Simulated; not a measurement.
**Single-point calculation of CS2**

- system: CS2
- method: RKS wB97M-V/def2-SVP

The geometry is one partner of a complex, in the basis of both. The input adds 4 ghost centres (basis functions without nuclei or electrons, not drawn) at the places of a partner molecule, so the energy is that in the basis of the pair. The geometry comes from this level: PBE0-D4/def2-TZVP.

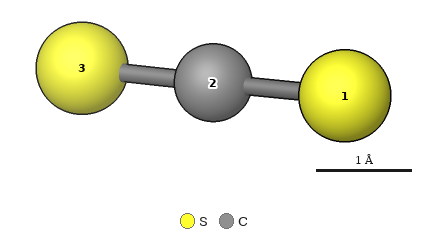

*The structure as given in the input (ball-and-stick view, seen at an oblique angle; atoms are numbered from 1 in the order of the input).*

## Input
```yaml
crystal:
  periodic: [false, false, false]
  atoms:
    - {symbol: S, position_ang: [1.104184, -1.034545, 1.801485]}
    - {symbol: C, position_ang: [-0.012858, -0.046494, 2.229745]}
    - {symbol: S, position_ang: [-1.121799, 0.934427, 2.669893]}
basis:
  gaussian:
    orbitals: def2-SVP
    ghost_atoms:
      - {symbol: C, position_ang: [0.011610, 0.033712, -1.679075]}
      - {symbol: O, position_ang: [-0.771787, 0.597725, -0.973518]}
      - {symbol: H, position_ang: [-0.012785, 0.137830, -2.782505]}
      - {symbol: H, position_ang: [0.803437, -0.622652, -1.266124]}
hamiltonian: {xc: {name: wB97M-V}}
```

Machine: 4 threads of Arm Neoverse V1, 23 GiB of memory available, shared host.

Command:
```bash
dft run in.yaml --threads 4 --pin off --events-out ev --progress --plain --max-ram 9574MiB
```

## The program's output
```
Functional definition: wB97M-V
  name "wB97M-V"
  cite "Mardirossian & Head-Gordon, J. Chem. Phys. 144, 214110 (2016) doi:10.1063/1.4952647"
  cite "Becke, J. Chem. Phys. 107, 8554 (1997) doi:10.1063/1.475007"
  cite "Vydrov & Van Voorhis, J. Chem. Phys. 133, 244103 (2010) doi:10.1063/1.3521275"
  # Of w^i u^j: cxij and so on, Table III.
  parameter omega = 0.3/bohr
  parameter cx = 0.15
  parameter cx01 = 1.007
  parameter cx10 = 0.259
  parameter css00 = 0.443
  parameter css04 = -1.437
  parameter css10 = -4.535
  parameter css20 = -3.390
  parameter css43 = 4.278
  parameter cos00 = 1.000
  parameter cos10 = 1.358
  parameter cos20 = 2.924
  parameter cos21 = -8.812
  parameter cos60 = -1.390
  parameter cos61 = 9.142
  parameter b = 6.0
  parameter c = 0.01
  gx(w, u) = 1 - cx + cx01*u + cx10*w
  gss(w, u) = css00 + css04*u^4 + css10*w + css20*w^2 + css43*w^4*u^3
  gos(w, u) = cos00 + cos10*w + (cos20 + cos21*u)*w^2 + (cos60 + cos61*u)*w^6
  exchange = spin_sum(e_x_unif_sr(omega)*gx(b97_w, b97_u_x)) + cx*exact_x_sr(omega) + exact_x_lr(omega)
  correlation = spin_sum(e_c_pw_mod_same_spin*gss(b97_w, b97_u_same))
      + integral(e_c_pw_mod_opposite_spin*gos(b97_w_opposite, b97_u_opposite)) + vv10(b, c)
857 factors; their error is unknown
218 factors; integrals over basis functions are off by at most 1.7e-5 eV
mean field evaluation 1: about -22698.4635 eV, gradient 6.0e0 eV
mean field evaluation 2: about -22698.5784 eV, gradient 3.5e0 eV
mean field evaluation 4: about -22698.6081 eV, gradient 2.6e-1 eV
mean field evaluation 8: about -22698.6592 eV, gradient 5.3e-2 eV
mean field evaluation 16: about -22698.6592 eV, gradient 6.7e-6 eV
mean field -22698.65917797 eV, -834.1603390866 hartree, gradient 6.7e-6 eV, S^2 0.000000; 0 other end points of the search recorded, 0 dependent functions left out
reference -22698.65920764 eV, -834.1603401771 hartree; 19, 19 occupied and 69, 69 virtual orbitals, 857 factors
Total energy: -22698.65920764 eV, -834.1603401771 hartree
```

## Results in brief

```json
{"quantity": "outcome", "value": "converged"}
{"quantity": "total energy", "value": "−22698.6592 eV"}
{"quantity": "SCF solution under orbital rotations", "value": "stable"}
{"quantity": "wall time", "value": "2.6 s (CPU time 9.5 s)"}
{"quantity": "peak memory", "value": "0.47 GiB"}
```
